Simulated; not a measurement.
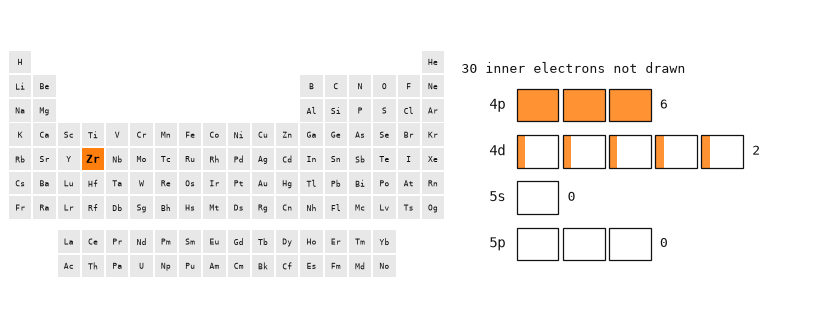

*Left, the place of zirconium in the periodic table; right, the outer shells as the input fills them: a box for each of the 2l + 1 orbitals, shaded by the share of the shell that is filled, with the electron count at the right.*

# Run report: Zr²⁺, atomic calculation

The zirconium ion Zr²⁺ in the configuration [Kr] 4d2 (open shells shared over both j by 2j + 1). Computed at this level: Dirac Kohn-Sham, LDA (Slater exchange, Perdew-Wang correlation), spin-unpolarised, spherical densities, finite nucleus (the in-house radial solver).

**Summary**

- outcome: converged
- total energy: −3594.2238 hartree
- kinetic energy: 3713.1347 hartree
- electron–nucleus energy: −8657.6945 hartree
- Hartree energy: 1460.0789 hartree
- exchange–correlation energy: −109.742977 hartree
- radius at density 0.001 e/bohr³: 3.65 bohr
- SCF iterations: 14
- hardware: 1 CPU thread, shared host

**The input**
```
Z 40
configuration [Kr] 4d2 5s0 5p0
relativity Dirac
functional lda,pw
spin unpolarised
j_filling average
nucleus finite rms 4.2694 fm
c 137.035999084
```

Energies in input and log are in hartree, lengths in bohr (the nuclear radius in fm).

**The program's output**
```
1s1/2   1   2.0000        -654.34335579
2s1/2   1   2.0000         -91.13438567
2p1/2   1   2.0000         -83.53504611
2p3/2   1   4.0000         -80.38532653
3s1/2   1   2.0000         -15.36421370
3p1/2   1   2.0000         -12.53332308
3p3/2   1   4.0000         -12.03108749
3d3/2   1   4.0000          -7.01886778
3d5/2   1   6.0000          -6.92703073
4s1/2   1   2.0000          -2.53870468
4p1/2   1   2.0000          -1.77427050
4p3/2   1   4.0000          -1.70760208
4d3/2   1   0.8000          -0.64692492
4d5/2   1   1.2000          -0.64116867
5s1/2   1   0.0000          -0.59772736
5p1/2   1   0.0000          -0.43752200
5p3/2   1   0.0000          -0.42860800
Etot -3594.223846204179
Ekin 3713.1347221445435
Encl -8657.694523220951
Eh 1460.0789317528906
Exc -109.74297688066174
err 4.050432333565305e-09
it 14
```

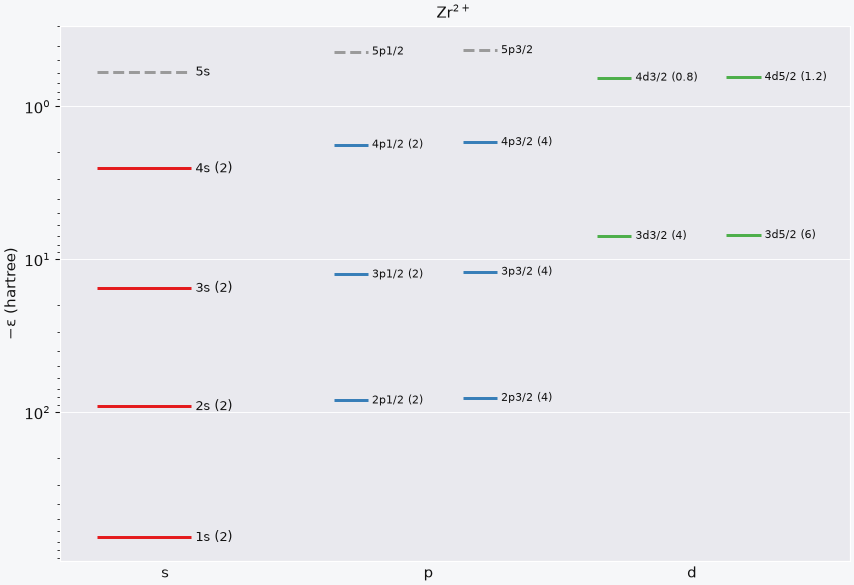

*The occupied levels and a few empty ones, on a logarithmic scale of binding energy, are drawn by angular momentum (occupations in brackets, the lower j at the left of each column, empty levels dashed).*

The highest occupied level is 4d5/2 at −0.641 hartree. The highest 5 occupied levels, from the top down, are 4d5/2 (−0.641 hartree), 4d3/2 (−0.647 hartree), 4p3/2 (−1.71 hartree), 4p1/2 (−1.77 hartree), 4s (−2.54 hartree). The lowest empty level drawn is 5s at −0.598 hartree. Spin-orbit splittings: 5p 0.00891 hartree, 4d 0.00576 hartree, 4p 0.0667 hartree, 3d 0.0918 hartree. The semi-empirical ionisation energy (NIST) is 23.2 eV; minus the highest level, 17.4 eV, lies 25 % below it, as is usual for a semilocal functional, whose potential decays too fast.

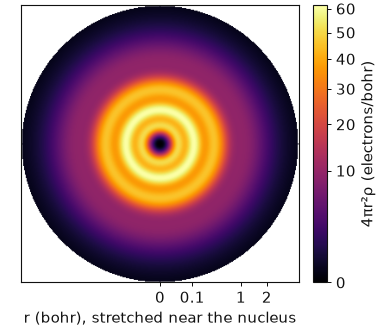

*The radial density 4πr²ρ as a disc about the nucleus, with the radius drawn as r to the power 0.4.*

There are 3 maxima, at r = 0.0261, 0.115 and 0.365 bohr, parted by minima at 0.0531 and 0.235 bohr, inside which lie 2.1 and 11.1 electrons. The configuration has 4 principal shells, so not every shell has a maximum of its own.

Time and hardware: the run behind this took 0.16 s of wall time on one thread (processor not recorded).
